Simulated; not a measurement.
**Lu_Al (0) in a 72-atom cell of AlN (P6_3mc)**

Wanted: the geometry of Lu_Al at charge 0 in AlN (P6_3mc), and the states that it brings. We take a cell of 72 host atoms with 1 Al taken out and 1 Lu put in.

Calculated with an electronic-structure code; plane-wave PAW DFT, r2SCAN; relaxation and single points of a defect supercell.

## Step 1: The structure

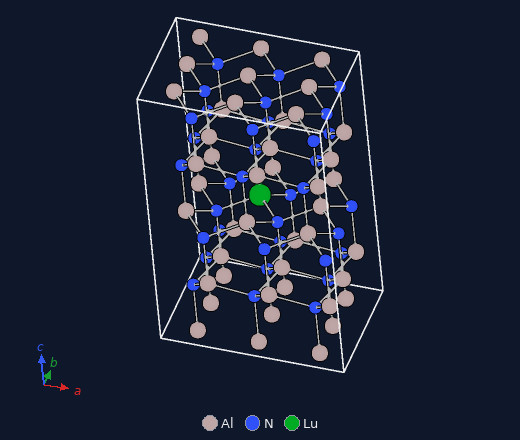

Start, viewed slightly off an axis; aluminium light grey, nitrogen blue, lutetium green. Some periodic images of atoms are drawn too.

The cell holds 72 atoms: 35 Al, 36 N and 1 Lu. Its edges and angles: a = 9.320 Å, b = 9.320 Å, c = 9.956 Å, α = 90.0°, β = 90.0°, γ = 120.0°. It derives from AlN (space group P6_3mc). Nearest the centre at fractional (0.444, 0.556, 0.500): Lu34 at 0.00 Å, N11 at 1.89 Å, N43 at 1.89 Å, N35 at 1.89 Å, N40 at 1.90 Å, Al9 at 3.07 Å, Al13 at 3.07 Å, Al41 at 3.07 Å.

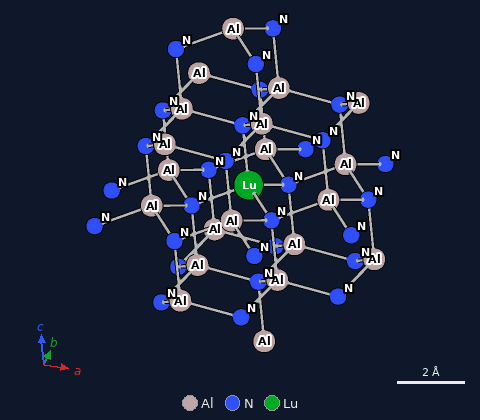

The atoms within 5 Å of the centre.

Coordinates:

```xyz
72
Lattice="9.3196 0.0000 0.0000 -4.6598 8.0710 0.0000 0.0000 0.0000 9.9565" Properties=species:S:1:pos:R:3 pbc="T T T"
Al    1.5533    0.8968    2.4852
Al    0.0000    1.7936    4.9743
N     1.5533    0.8968    4.3848
N     0.0000    1.7936    1.8957
Al    1.5533    0.8968    7.4634
Al    0.0000    1.7936    9.9525
N     1.5533    0.8968    9.3631
N     0.0000    1.7936    6.8739
Al    0.0000    3.5871    2.4852
Al   -1.5533    4.4839    4.9743
N     0.0000    3.5871    4.3848
N    -1.5533    4.4839    1.8957
Al    0.0000    3.5871    7.4634
Al   -1.5533    4.4839    9.9525
N     0.0000    3.5871    9.3631
N    -1.5533    4.4839    6.8739
Al   -1.5533    6.2774    2.4852
Al   -3.1065    7.1742    4.9743
N    -1.5533    6.2774    4.3848
N    -3.1065    7.1742    1.8957
Al   -1.5533    6.2774    7.4634
Al   -3.1065    7.1742    9.9525
N    -1.5533    6.2774    9.3631
N    -3.1065    7.1742    6.8739
Al    4.6598    0.8968    2.4852
Al    3.1065    1.7936    4.9743
N     4.6598    0.8968    4.3848
N     3.1065    1.7936    1.8957
Al    4.6598    0.8968    7.4634
Al    3.1065    1.7936    9.9525
N     4.6598    0.8968    9.3631
N     3.1065    1.7936    6.8739
Al    3.1065    3.5871    2.4852
Lu    1.5533    4.4839    4.9743
N     3.1065    3.5871    4.3848
N     1.5533    4.4839    1.8957
Al    3.1065    3.5871    7.4634
Al    1.5533    4.4839    9.9525
N     3.1065    3.5871    9.3631
N     1.5533    4.4839    6.8739
Al    1.5533    6.2774    2.4852
Al    0.0000    7.1742    4.9743
N     1.5533    6.2774    4.3848
N     0.0000    7.1742    1.8957
Al    1.5533    6.2774    7.4634
Al    0.0000    7.1742    9.9525
N     1.5533    6.2774    9.3631
N     0.0000    7.1742    6.8739
Al    7.7663    0.8968    2.4852
Al    6.2130    1.7936    4.9743
N     7.7663    0.8968    4.3848
N     6.2130    1.7936    1.8957
Al    7.7663    0.8968    7.4634
Al    6.2130    1.7936    9.9525
N     7.7663    0.8968    9.3631
N     6.2130    1.7936    6.8739
Al    6.2130    3.5871    2.4852
Al    4.6598    4.4839    4.9743
N     6.2130    3.5871    4.3848
N     4.6598    4.4839    1.8957
Al    6.2130    3.5871    7.4634
Al    4.6598    4.4839    9.9525
N     6.2130    3.5871    9.3631
N     4.6598    4.4839    6.8739
Al    4.6598    6.2774    2.4852
Al    3.1065    7.1742    4.9743
N     4.6598    6.2774    4.3848
N     3.1065    7.1742    1.8957
Al    4.6598    6.2774    7.4634
Al    3.1065    7.1742    9.9525
N     4.6598    6.2774    9.3631
N     3.1065    7.1742    6.8739
```

Screening for the image-charge correction: ε∞ = (4.49, 4.49, 4.72), ε0 = (8.15, 8.15, 9.65), computed on the host (DFPT, PBEsol, on the r2SCAN cell), and a cell off the functional's own equilibrium shifts the ionic part.

The cell's shortest repeat is 9.3 Å.

## Step 2: Geometry, r2SCAN

Each atom starts 0.05 Å or so off its site in a random direction: a symmetric start keeps its symmetry, and would miss off-centre moves and Jahn–Teller distortions. Forces are taken at one point at (¼, ¼, ¼).

Contents of q0.relax/input.yaml:

```yaml
crystal:
  lattice:
    - [9.31956554, 9.0e-08, 0.0]
    - [-4.65978284, 8.07098046, 0.0]
    - [0.0, 0.0, 9.95647772]
  atoms:
    - { symbol: Al, position: [0.22222222, 0.11111111, 0.24960167] }
    - { symbol: Al, position: [0.11111111, 0.22222222, 0.49960167] }
    - { symbol: "N", position: [0.22222222, 0.11111111, 0.44039833] }
    - { symbol: "N", position: [0.11111111, 0.22222222, 0.19039833] }
    - { symbol: Al, position: [0.22222222, 0.11111111, 0.74960167] }
    - { symbol: Al, position: [0.11111111, 0.22222222, 0.99960167] }
    - { symbol: "N", position: [0.22222222, 0.11111111, 0.94039833] }
    - { symbol: "N", position: [0.11111111, 0.22222222, 0.69039833] }
    - { symbol: Al, position: [0.22222222, 0.44444444, 0.24960167] }
    - { symbol: Al, position: [0.11111111, 0.55555556, 0.49960167] }
    - { symbol: "N", position: [0.22222222, 0.44444444, 0.44039833] }
    - { symbol: "N", position: [0.11111111, 0.55555556, 0.19039833] }
    - { symbol: Al, position: [0.22222222, 0.44444444, 0.74960167] }
    - { symbol: Al, position: [0.11111111, 0.55555556, 0.99960167] }
    - { symbol: "N", position: [0.22222222, 0.44444444, 0.94039833] }
    - { symbol: "N", position: [0.11111111, 0.55555556, 0.69039833] }
    - { symbol: Al, position: [0.22222222, 0.77777778, 0.24960167] }
    - { symbol: Al, position: [0.11111111, 0.88888889, 0.49960167] }
    - { symbol: "N", position: [0.22222222, 0.77777778, 0.44039833] }
    - { symbol: "N", position: [0.11111111, 0.88888889, 0.19039833] }
    - { symbol: Al, position: [0.22222222, 0.77777778, 0.74960167] }
    - { symbol: Al, position: [0.11111111, 0.88888889, 0.99960167] }
    - { symbol: "N", position: [0.22222222, 0.77777778, 0.94039833] }
    - { symbol: "N", position: [0.11111111, 0.88888889, 0.69039833] }
    - { symbol: Al, position: [0.55555556, 0.11111111, 0.24960167] }
    - { symbol: Al, position: [0.44444444, 0.22222222, 0.49960167] }
    - { symbol: "N", position: [0.55555556, 0.11111111, 0.44039833] }
    - { symbol: "N", position: [0.44444444, 0.22222222, 0.19039833] }
    - { symbol: Al, position: [0.55555556, 0.11111111, 0.74960167] }
    - { symbol: Al, position: [0.44444444, 0.22222222, 0.99960167] }
    - { symbol: "N", position: [0.55555556, 0.11111111, 0.94039833] }
    - { symbol: "N", position: [0.44444444, 0.22222222, 0.69039833] }
    - { symbol: Al, position: [0.55555556, 0.44444444, 0.24960167] }
    - { symbol: Lu, position: [0.44444444, 0.55555556, 0.49960167] }
    - { symbol: "N", position: [0.55555556, 0.44444444, 0.44039833] }
    - { symbol: "N", position: [0.44444444, 0.55555556, 0.19039833] }
    - { symbol: Al, position: [0.55555556, 0.44444444, 0.74960167] }
    - { symbol: Al, position: [0.44444444, 0.55555556, 0.99960167] }
    - { symbol: "N", position: [0.55555556, 0.44444444, 0.94039833] }
    - { symbol: "N", position: [0.44444444, 0.55555556, 0.69039833] }
    - { symbol: Al, position: [0.55555556, 0.77777778, 0.24960167] }
    - { symbol: Al, position: [0.44444444, 0.88888889, 0.49960167] }
    - { symbol: "N", position: [0.55555556, 0.77777778, 0.44039833] }
    - { symbol: "N", position: [0.44444444, 0.88888889, 0.19039833] }
    - { symbol: Al, position: [0.55555556, 0.77777778, 0.74960167] }
    - { symbol: Al, position: [0.44444444, 0.88888889, 0.99960167] }
    - { symbol: "N", position: [0.55555556, 0.77777778, 0.94039833] }
    - { symbol: "N", position: [0.44444444, 0.88888889, 0.69039833] }
    - { symbol: Al, position: [0.88888889, 0.11111111, 0.24960167] }
    - { symbol: Al, position: [0.77777778, 0.22222222, 0.49960167] }
    - { symbol: "N", position: [0.88888889, 0.11111111, 0.44039833] }
    - { symbol: "N", position: [0.77777778, 0.22222222, 0.19039833] }
    - { symbol: Al, position: [0.88888889, 0.11111111, 0.74960167] }
    - { symbol: Al, position: [0.77777778, 0.22222222, 0.99960167] }
    - { symbol: "N", position: [0.88888889, 0.11111111, 0.94039833] }
    - { symbol: "N", position: [0.77777778, 0.22222222, 0.69039833] }
    - { symbol: Al, position: [0.88888889, 0.44444444, 0.24960167] }
    - { symbol: Al, position: [0.77777778, 0.55555556, 0.49960167] }
    - { symbol: "N", position: [0.88888889, 0.44444444, 0.44039833] }
    - { symbol: "N", position: [0.77777778, 0.55555556, 0.19039833] }
    - { symbol: Al, position: [0.88888889, 0.44444444, 0.74960167] }
    - { symbol: Al, position: [0.77777778, 0.55555556, 0.99960167] }
    - { symbol: "N", position: [0.88888889, 0.44444444, 0.94039833] }
    - { symbol: "N", position: [0.77777778, 0.55555556, 0.69039833] }
    - { symbol: Al, position: [0.88888889, 0.77777778, 0.24960167] }
    - { symbol: Al, position: [0.77777778, 0.88888889, 0.49960167] }
    - { symbol: "N", position: [0.88888889, 0.77777778, 0.44039833] }
    - { symbol: "N", position: [0.77777778, 0.88888889, 0.19039833] }
    - { symbol: Al, position: [0.88888889, 0.77777778, 0.74960167] }
    - { symbol: Al, position: [0.77777778, 0.88888889, 0.99960167] }
    - { symbol: "N", position: [0.88888889, 0.77777778, 0.94039833] }
    - { symbol: "N", position: [0.77777778, 0.88888889, 0.69039833] }
  host:
    repeats: [3, 3, 2]
    atoms:
      - { symbol: Al, position: [0.66666667, 0.33333333, 0.49920333] }
      - { symbol: Al, position: [0.33333333, 0.66666667, 0.99920333] }
      - { symbol: "N", position: [0.66666667, 0.33333333, 0.88079667] }
      - { symbol: "N", position: [0.33333333, 0.66666667, 0.38079667] }
basis:
  ecutwfc: 500
  xc_grid: 2
hamiltonian:
  xc: r2scan
  pseudopotentials: { kind: paw, paw: { folder: soft_1 } }
kpoints:
  mp_grid: { grid: [1, 1, 1], shift: [0.25, 0.25, 0.25] }
scf:
  occupations: { method: fixed }
  max_iter: 100
output:
  forces: true
  charged_corrections:
    epsilon: [4.49, 4.49, 4.72]
    static_epsilon: [8.15, 8.15, 9.65]
    defect_position: [0.444444, 0.555556, 0.499602]
relax:
  f_tol: 0.02
  max_steps: 80
  random_displacement: { amplitude: 0.05, seed: 2180 }
checkpoint:
  write: "../q0.relax.run"
  compress: false
  write_wavefunctions: true
  write_every: 100000
```

The run is started by

```
dft run input.yaml --threads 4 --pin off --max-ram 7536MiB --backend cpu --events-out ev --progress --plain --runs-dir out
```

Numbers of over 12 decimals in the logs are rounded to 6 here.

Log:

```text
[... repeated set-up lines and file paths are left out, and long positions are rounded to six places ...]
Engine: dft, aarch64-unknown-linux-gnu
Pseudopotentials: kind: paw
Pseudopotential: Al, paw, valence charge 3, recommended cutoff 500 eV (meta_gga), soft_1/Al.paw
Pseudopotential: N, paw, valence charge 5, recommended cutoff 500 eV (meta_gga), soft_1/N.paw
Pseudopotential: Lu, paw, valence charge 25, recommended cutoff 500 eV (meta_gga), soft_1/Lu.paw
Functional definition: r2SCAN
  parameter k0 = 0.174
  parameter k1 = 0.065
  parameter a1 = 4.9479
  exchange = r2scan_x(k0 = k0, k1 = k1, a1 = a1)
  correlation = r2scan_c
Crystal: 72 atoms, lattice volume = 748.907 Å³
Basis set: ecut = 500 eV, 18913 PW (Γ), exchange–correlation on 144×144×150 points (8 copies of the dense FFT grid, shifted against one another)
Bands: 227, of which v1, the nominal top of the filled ones, is band 155 counted from 1 (154 counted from 0)
Symmetry: 1 space group operations
k-points: 1
Non-local potential: Al, projectors of the file, l = 0: 2, l = 1: 2, l = 2: 1
Non-local potential: N, projectors of the file, l = 0: 2, l = 1: 2, l = 2: 1
Non-local potential: Lu, projectors of the file, l = 0: 3, l = 1: 2, l = 2: 2, l = 3: 3
PAW form: soft (Blöchl's): semilocal exchange-correlation on the pseudo side does not see the compensation charge
PAW frozen core: Al, regenerated for the run's functional (the file was generated under x = pbe(κ = 0.804, μ = 0.219515), c = pbe(β = 0.066725))
PAW frozen core: N, regenerated for the run's functional (the file was generated under x = pbe(κ = 0.804, μ = 0.219515), c = pbe(β = 0.066725))
PAW frozen core: Lu, regenerated for the run's functional (the file was generated under x = pbe(κ = 0.804, μ = 0.219515), c = pbe(β = 0.066725))
PAW one-centre angular grid: Al, 302 points (default); XC on 160 Gauss nodes
PAW one-centre angular grid: N, 302 points (default); XC on 160 Gauss nodes
PAW one-centre angular grid: Lu, 974 points (default); XC on 160 Gauss nodes
Initial density: superposition of atomic densities (chi_scale 0.1, normalization cell, long waves kept (reshape's long-wave potential 0.53 eV rms))
Initial wavefunctions: pseudopotential atomic-orbital guess
Functional: x = r2scan, c = r2scan; τ floored in thin density (d = 2e-4 eV/Å³)
SCF iter   1: F=—  HF=-47676.967351 eV  |F-HF|=—  |Δ(HF+E_count)|=         —  Δρ=1.38e-1  dr2=2.07e2  dr2_τ=2.01e1  ethr=3.10e-3  ⟨swp⟩=5.0  Hψ=726  notcnv=0  defer=70
preconditioner: auto → Resta (q_TF=auto, 2.355 Å⁻¹)  ε∞=3.4  [insulator: Δε(μ)=2.338 eV  Ē_g=15.297 eV  n_scr=162 (ndim 8)  ℏωp=23.6 eV  f_vac=0.000  ε∞_Penn≈3.4]
SCF iter   2: F=—  HF=-47624.080778 eV  |F-HF|=—  |Δ(HF+E_count)|=    5.29e1  Δρ=4.83e-2  dr2=1.87e1  dr2_τ=3.38e0  ethr=3.10e-3  ⟨swp⟩=4.0  Hψ=490  notcnv=0  defer=67
SCF iter   3: F=—  HF=-47626.081946 eV  |F-HF|=—  |Δ(HF+E_count)|=    2.00e0  Δρ=2.84e-2  dr2=4.95e0  dr2_τ=3.00e-1  ethr=3.10e-3  ⟨swp⟩=4.0  Hψ=632  notcnv=0  defer=68
SCF iter   4: F=—  HF=-47624.776593 eV  |F-HF|=—  |Δ(HF+E_count)|=    1.31e0  Δρ=1.72e-2  dr2=1.37e0  dr2_τ=1.25e-1  ethr=1.60e-3  ⟨swp⟩=4.0  Hψ=406  notcnv=0  defer=69
SCF iter   5: F=—  HF=-47624.762753 eV  |F-HF|=—  |Δ(HF+E_count)|=   1.38e-2  Δρ=5.70e-3  dr2=1.52e-1  dr2_τ=1.83e-2  ethr=4.43e-4  ⟨swp⟩=2.0  Hψ=393  notcnv=0  defer=69
SCF iter   6: F=—  HF=-47624.777129 eV  |F-HF|=—  |Δ(HF+E_count)|=   1.44e-2  Δρ=2.08e-3  dr2=2.31e-2  dr2_τ=3.46e-3  ethr=4.90e-5  ⟨swp⟩=4.0  Hψ=394  notcnv=0  defer=70
SCF iter   7: F=—  HF=-47624.775628 eV  |F-HF|=—  |Δ(HF+E_count)|=   1.50e-3  Δρ=4.50e-4  dr2=1.14e-3  dr2_τ=7.17e-5  ethr=7.45e-6  ⟨swp⟩=3.0  Hψ=281  notcnv=0  defer=70
SCF iter   8: F=—  HF=-47624.775483 eV  |F-HF|=—  |Δ(HF+E_count)|=   1.46e-4  Δρ=2.24e-4  dr2=2.91e-4  dr2_τ=1.18e-5  ethr=3.69e-7  ⟨swp⟩=3.0  Hψ=317  notcnv=0  defer=70
SCF iter   9: F=—  HF=-47624.775496 eV  |F-HF|=—  |Δ(HF+E_count)|=   1.28e-5  Δρ=9.43e-5  dr2=5.70e-5  dr2_τ=6.95e-6  ethr=9.37e-8  ⟨swp⟩=2.0  Hψ=314  notcnv=0  defer=70
SCF iter  10: F=-47624.775480 eV  HF=-47624.775484 eV  |F-HF|=4.35e-6  |Δ(HF+E_count)|=   1.15e-5  Δρ=3.28e-5  dr2=7.23e-6  dr2_τ=1.65e-6  ethr=3.23e-9  ⟨swp⟩=2.0  Hψ=776  notcnv=0
SCF 1 converged in 10 iterations: F = -47624.775480 eV  dr2 = 7.23e-6
  greatest PAW one-centre occupation: 0.998 electrons in one spin orbital (limit 2), on the Lu atom at site 33 (counted from 0), in its partial waves of l = 0
relax step   1: F+E_penalty+E_count = -47624.77547978 eV  Δ(F+E_penalty+E_count) = +0.000e0 eV  max|allowed force component| = 8.172e0 eV/Å  Δτ_max = 0.0000 Å  (10 SCF iters, dr2 threshold 1.00e-5 eV, accepted)
[...]
relax step   2: F+E_penalty+E_count = -47628.50764394 eV  Δ(F+E_penalty+E_count) = -3.732e0 eV  max|allowed force component| = 2.004e0 eV/Å  Δτ_max = 0.1817 Å  (7 SCF iters, dr2 threshold 1.00e-4 eV, accepted)
relax step   3: F+E_penalty+E_count = -47629.25508294 eV  Δ(F+E_penalty+E_count) = -7.474e-1 eV  max|allowed force component| = 1.744e-1 eV/Å  Δτ_max = 0.0709 Å  (6 SCF iters, dr2 threshold 1.00e-4 eV, accepted)
relax step   4: F+E_penalty+E_count = -47629.26922900 eV  Δ(F+E_penalty+E_count) = -1.415e-2 eV  max|allowed force component| = 4.575e-2 eV/Å  Δτ_max = 0.0104 Å  (6 SCF iters, dr2 threshold 1.90e-6 eV, accepted)
relax step   5: F+E_penalty+E_count = -47629.26916082 eV  Δ(F+E_penalty+E_count) = +6.818e-5 eV  max|allowed force component| = 1.493e-1 eV/Å  Δτ_max = 0.0123 Å  (7 SCF iters, rejected (line search))
relax step   6: F+E_penalty+E_count = -47629.26922975 eV  Δ(F+E_penalty+E_count) = -7.500e-7 eV  max|allowed force component| = 4.568e-2 eV/Å  Δτ_max = 0.0000 Å  (8 SCF iters, accepted)
relax step   7: F+E_penalty+E_count = -47629.26917634 eV  Δ(F+E_penalty+E_count) = +5.341e-5 eV  max|allowed force component| = 1.477e-1 eV/Å  Δτ_max = 0.0121 Å  (7 SCF iters, rejected (line search))
[...]
relax step   8: F+E_penalty+E_count = -47629.26998081 eV  Δ(F+E_penalty+E_count) = -7.511e-4 eV  max|allowed force component| = 7.247e-3 eV/Å  Δτ_max = 0.0038 Å  (7 SCF iters, accepted)
NSCF: frozen V_eff on 1 k-points
the band table was solved once a step of the walk had ended and its energy, with any forces and stress, was formed, with the checks that follow a solve (1226 applications of the Hamiltonian). They found nothing against the state; [...]
iter 1 solved again at ethr=9.79e-12 eV; its pass at ethr=3.10e-3 eV (dr2=3.03e-8 eV) is discarded
SCF iter   1: F=—  HF=-47629.269981 eV  |F-HF|=—  |Δ(HF+E_count)|=         —  Δρ=2.55e-6  dr2=3.04e-8  dr2_τ=3.88e-9  ethr=9.79e-12  ⟨swp⟩=2.0  Hψ=637  notcnv=0
SCF iter   2: F=-47629.269981 eV  HF=-47629.269981 eV  |F-HF|=1.56e-9  |Δ(HF+E_count)|=   9.60e-9  Δρ=1.55e-6  dr2=1.19e-8  dr2_τ=8.73e-10  ethr=9.79e-12  ⟨swp⟩=3.0  Hψ=541  notcnv=0
SCF 9 converged in 2 iterations: F = -47629.269981 eV  dr2 = 1.19e-8
NSCF: frozen V_eff on 1 k-points
the band table was solved once a step of the walk had ended and its energy, with any forces and stress, was formed, with the checks that follow a solve (806 applications of the Hamiltonian). They found nothing against the state; [...]
SCF converged after 2 iterations
Free energy (F): -47629.269981 eV
Harris-Foulkes:  -47629.269981 eV  (|F-HF|=1.56e-9)
Internal energy: -47629.269981 eV  (E = F + TS)
E sigma→0 (E₀):  -47629.269981 eV
Fermi energy:    7.273458 eV
--- Per-component energies (eV) ---
  E_band       = 410.385160
  E_kinetic    = 6097.735038
  E_local      = -17296.161143  (includes V_loc(G=0)·N_el)
  E_nonlocal   = 2236.540129
  E_hartree    = 7120.230314
  E_xc         = -3645.571839
  E_vxc        = -4510.283485  (∫ρ·V_xc dr)
  E_paw        = -28734.565877  (= ΣΔE_a)
  E_vpaw       = -599.563211  (= ΣTr[D̂ρ^β])
  E_aug_tail   = 0.000331  (compensation charges beyond the density's cutoff)
  E_vtau       = 241.658583  (kinetic-family band-sum trace: ∫τ·v_τ [+ j·A + Jᵃ·Aᵃ] dr)
  E_ewald      = -13404.981922
  E_core_change = -2.495012  (= ΣΔE_core)
  E_smearing   = -0.000000  (= −TS)
  E_closure    = -0.000000  (closes the sum)
  Σ components = -47629.269981   (vs F -47629.269981, Δ=0.00e0)
--- Forces (eV/Å), atoms counted from 1 ---
  atom   1  Al     0.00058644     0.00046046    -0.00092598
  atom   2  Al    -0.00046746     0.00191947    -0.00334835
  [... 6 atoms left out ...]
  atom   9  Al     0.00354904     0.00123683     0.00081857
  [... 1 atom left out ...]
  atom  11  N     -0.00155100    -0.00170152     0.00301738
  [... 1 atom left out ...]
  atom  13  Al    -0.00480344    -0.00359147     0.00493971
  [... 20 atoms left out ...]
  atom  34  Lu     0.00274006     0.00087692    -0.00185678
  atom  35  N      0.00127368    -0.00019350     0.00422466
  [... 1 atom left out ...]
  atom  37  Al     0.00492476    -0.00277633     0.00300149
  [... 2 atoms left out ...]
  atom  40  N      0.00111178     0.00065290    -0.00709491
  atom  41  Al    -0.00117088    -0.00554977     0.00063878
  [... 1 atom left out ...]
  atom  43  N      0.00054455     0.00202386     0.00301939
  [... 1 atom left out ...]
  atom  45  Al    -0.00182355     0.00523960     0.00549021
  [... 27 atoms left out ...]
  max |Σ_I F_I| component: 1.15e-2 eV/Å
--- Band table (eV) ---
  k-point 0: bands = ["-47.0402", "-17.4554", "-17.4538", "-17.4079", [... 219 left out ...] "18.1752", "18.2081", "18.2715", "18.4285"]
--- Relaxed structure (8 steps of the walk, 6 accepted, 0 SCFs on fresh bases) ---
  F+E_penalty+E_count = -47629.26998081 eV   max|allowed force component| = 7.247e-3 eV/Å
  atoms:
    - { symbol: Al, position: [0.221946, 0.110066, 0.249985] }
    - { symbol: Al, position: [0.106177, 0.218269, 0.499747] }
    [... 6 atoms left out ...]
    - { symbol: Al, position: [0.215940, 0.440621, 0.245698] }
    [... 1 atom left out ...]
    - { symbol: N, position: [0.196376, 0.431115, 0.432473] }
    [... 1 atom left out ...]
    - { symbol: Al, position: [0.219696, 0.442474, 0.756331] }
    [... 20 atoms left out ...]
    - { symbol: Lu, position: [0.444451, 0.554387, 0.496339] }
    - { symbol: N, position: [0.567996, 0.430879, 0.432395] }
    [... 1 atom left out ...]
    - { symbol: Al, position: [0.556526, 0.442377, 0.756407] }
    [... 2 atoms left out ...]
    - { symbol: N, position: [0.444435, 0.554509, 0.711162] }
    - { symbol: Al, position: [0.558272, 0.782948, 0.245739] }
    [... 1 atom left out ...]
    - { symbol: N, position: [0.567754, 0.802505, 0.432527] }
    [... 1 atom left out ...]
    - { symbol: Al, position: [0.556462, 0.779239, 0.756306] }
    [... 27 atoms left out ...]
```

Elapsed: 1.7 min, on 4 threads of Arm Neoverse V2, shared host; peak memory 1.7 GiB; 6.5 min of CPU time.

[end of part 1 of 2]

[Logs are printed without paths, hosts, clocks, repeated set-up lines and the standing remarks that a program may print on its own settings, such as how far it seeks lower states.]

[Hosts, paths, dates, database ids (printed as entryN), source tags and the programs' standing remarks are cut or masked in the printed files.]

[A defect's name tells the site on which it was built; relaxed atoms can leave that site.]

[For some hosts the program warned that the k-mesh of the response run may be too coarse for force constants and the static dielectric constant; such warnings are not shown here.]
